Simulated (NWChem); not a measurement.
**C2H6S (dimethyl sulfide) at B3LYP/SBKJC-VDZ (core potential)**

Aim: the vertical ionisation energy of C2H6S (dimethyl sulfide) at B3LYP/SBKJC-VDZ (core potential), from 2 runs. 

Program for the calculation: NWChem 7.3.0.

**The experiment to reproduce.**

From NIST CCCBDB, for the gas: dipole moment 1.5 D.

How close the calculation comes is told below.

## Step 1: The structure to begin with

The species is C2H6S (9 atoms), meant as a singlet with charge 0. SMILES: `CSC`. The shape is that of a PBE0-D4/def2-TZVP optimisation.

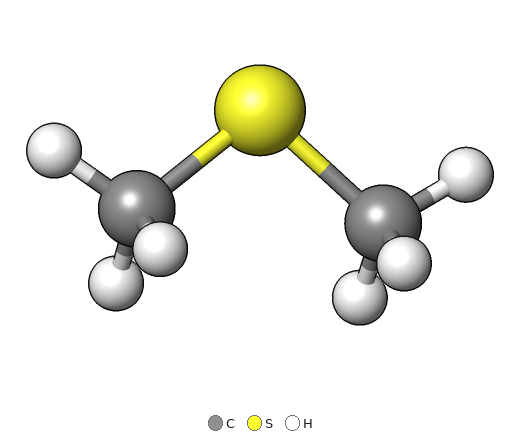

The structure, seen from a chosen angle (carbon grey, sulfur yellow, hydrogen white).

## Step 2: The energy at B3LYP/SBKJC-VDZ (core potential)

c2h6s.xyz reads:

```xyz
9

C     -0.474900     1.046900    -0.732500
S      0.826500    -0.185400    -0.836000
C      0.522600    -1.063400     0.700100
H     -1.461300     0.579200    -0.706700
H     -0.404700     1.666000    -1.627400
H     -0.347400     1.684100     0.145100
H     -0.474300    -1.508800     0.710500
H      1.262800    -1.861300     0.767400
H      0.639300    -0.403800     1.562500
```

c2h6s.nw reads:

```
start c2h6s
memory stack 880 mb heap 220 mb global 1100 mb
charge 0

geometry units angstrom noautosym nocenter noautoz
   load format xyz c2h6s.xyz
end

basis spherical bse
   * library SBKJC-VDZ
end

ecp bse
   C library SBKJC-VDZ
   S library SBKJC-VDZ
end

dft
   xc b3lyp
   grid fine
   convergence energy 1e-08
   iterations 100
   mulliken
   noprint "final vectors analysis"
end

task dft energy
```

Command:

```
$ nwchem c2h6s.nw > c2h6s.out
```

Output:

```text
[...]
          Wavefunction type:  closed shell.
          No. of atoms     :     9
          No. of electrons :    20
[...]
          Charge           :     0
          Spin multiplicity:     1
[...]
          AO basis - number of functions:    36
[...]
              XC Information
              --------------
                         B3LYP Method XC Potential
                     Hartree-Fock (Exact) Exchange  0.200
                        Slater Exchange Functional  0.800 local
                    Becke 1988 Exchange Functional  0.720 non-local
              Lee-Yang-Parr Correlation Functional  0.810
                  VWN I RPA Correlation Functional  0.190 local
[...]
 d= 0,ls=0.0,diis     1    -24.9688289615 -6.90D+01  1.94D-02  1.19D-01     0.9
[...]
 d= 0,ls=0.0,diis     7    -24.9919194329 -6.94D-09  7.99D-07  3.47D-10     4.3
         Total DFT energy =      -24.991919432895
      One electron energy =     -123.878881313764
           Coulomb energy =       62.779783233648
    Exchange-Corr. energy =       -7.900364746484
 Nuclear repulsion energy =       44.007543393704
[...]
      Total Density - Mulliken Population Analysis
     ---------------------------------------------
    Atom       Charge   Shell Charges
 -----------   ------   -------------------------------------------------------
    1 C    4     4.58   1.15  2.72  0.11  0.60
    2 S    6     5.92   1.55  3.33  0.42  0.62
    3 C    4     4.58   1.15  2.72  0.11  0.60
    4 H    1     0.83   0.46  0.37
    5 H    1     0.81   0.46  0.35
    6 H    1     0.83   0.46  0.37
    7 H    1     0.83   0.46  0.37
    8 H    1     0.81   0.46  0.35
    9 H    1     0.83   0.46  0.37
[...]
```

It took 5.1 s on 1 thread of Intel Xeon Platinum 8488C (Sapphire Rapids), shared host; peak memory 0.12 GiB.

## Step 3: The doublet cation

job.nw reads:

```
start job
memory total 2200 mb
charge 1

geometry units atomic noautosym nocenter noautoz
 C     -0.89743094     1.97835428    -1.38422439
 S      1.56185864    -0.35035522    -1.57981104
 C      0.98757087    -2.00953476     1.32299726
 H     -2.76145679     1.09452937    -1.33546945
 H     -0.76477216     3.14828372    -3.07534030
 H     -0.65649086     3.18248777     0.27419926
 H     -0.89629710    -2.85121878     1.34265041
 H      2.38634615    -3.51734724     1.45017583
 H      1.20810191    -0.76307141     2.95269707
end

basis spherical bse
 * library SBKJC-VDZ
end

ecp bse
 C library SBKJC-VDZ
 S library SBKJC-VDZ
end

dft
 xc b3lyp
 mult 2
 grid fine
 convergence energy 1e-08
 maxiter 100
 mulliken
 noprint "final vectors analysis"
end

task dft energy
```

Command:

```
$ nwchem job.nw > job.out
```

Output:

```text
[...]
          Wavefunction type:  spin polarized.
          No. of atoms     :     9
          No. of electrons :    19
[...]
          Charge           :     1
          Spin multiplicity:     2
[...]
          AO basis - number of functions:    36
[...]
              XC Information
              --------------
                         B3LYP Method XC Potential
                     Hartree-Fock (Exact) Exchange  0.200
                        Slater Exchange Functional  0.800 local
                    Becke 1988 Exchange Functional  0.720 non-local
              Lee-Yang-Parr Correlation Functional  0.810
                  VWN I RPA Correlation Functional  0.190 local
[...]
 d= 0,ls=0.0,diis     1    -24.6490774433 -6.87D+01  8.53D-03  4.17D-02     2.1
[...]
 d= 0,ls=0.0,diis     9    -24.6735484737 -3.78D-09  1.79D-06  2.64D-10    13.3
[...]
         Total DFT energy =      -24.673548473705
      One electron energy =     -118.846324692824
           Coulomb energy =       57.743033062543
    Exchange-Corr. energy =       -7.577797056068
 Nuclear repulsion energy =       44.007540212645
[...]
      Total Density - Mulliken Population Analysis
     ---------------------------------------------
    Atom       Charge   Shell Charges
 -----------   ------   -------------------------------------------------------
    1 C    4     4.58   1.16  2.75  0.16  0.51
    2 S    6     5.42   1.60  3.15  0.45  0.22
    3 C    4     4.58   1.16  2.75  0.16  0.51
    4 H    1     0.74   0.44  0.30
    5 H    1     0.73   0.45  0.28
    6 H    1     0.74   0.44  0.30
    7 H    1     0.74   0.44  0.30
    8 H    1     0.73   0.45  0.28
    9 H    1     0.74   0.44  0.30
[...]
      <S2> =      0.7522 (Exact =     0.7500)
[...]
```

Run time: 14 s. Hardware: 1 thread of Intel Xeon Platinum 8488C (Sapphire Rapids), shared host; peak memory 0.12 GiB.

## Step 4: Summary of results

Level: B3LYP/SBKJC-VDZ (core potential).

```
                                          quantity         value
                       singlet C2H6S: total energy  -24.99192 Eh
                      singlet C2H6S: dipole moment        2.06 D
                      doublet cation: total energy  -24.67355 Eh
                              doublet cation: ⟨S²⟩         0.752
vertical ionisation energy (to the doublet cation)      8.663 eV
```

Removing an electron at fixed nuclei costs 8.66 eV (200 kcal/mol). Mulliken charges (singlet C2H6S) run from -0.58 on C1 to +0.19 on H5. At B3LYP/SBKJC-VDZ: The measured dipole moment is 1.50 D (NIST CCCBDB); the computed value is 0.56 D (37 %) too high. Mulliken charges (doublet cation) run from -0.58 on C1 to +0.58 on S2; they depend strongly on the basis.
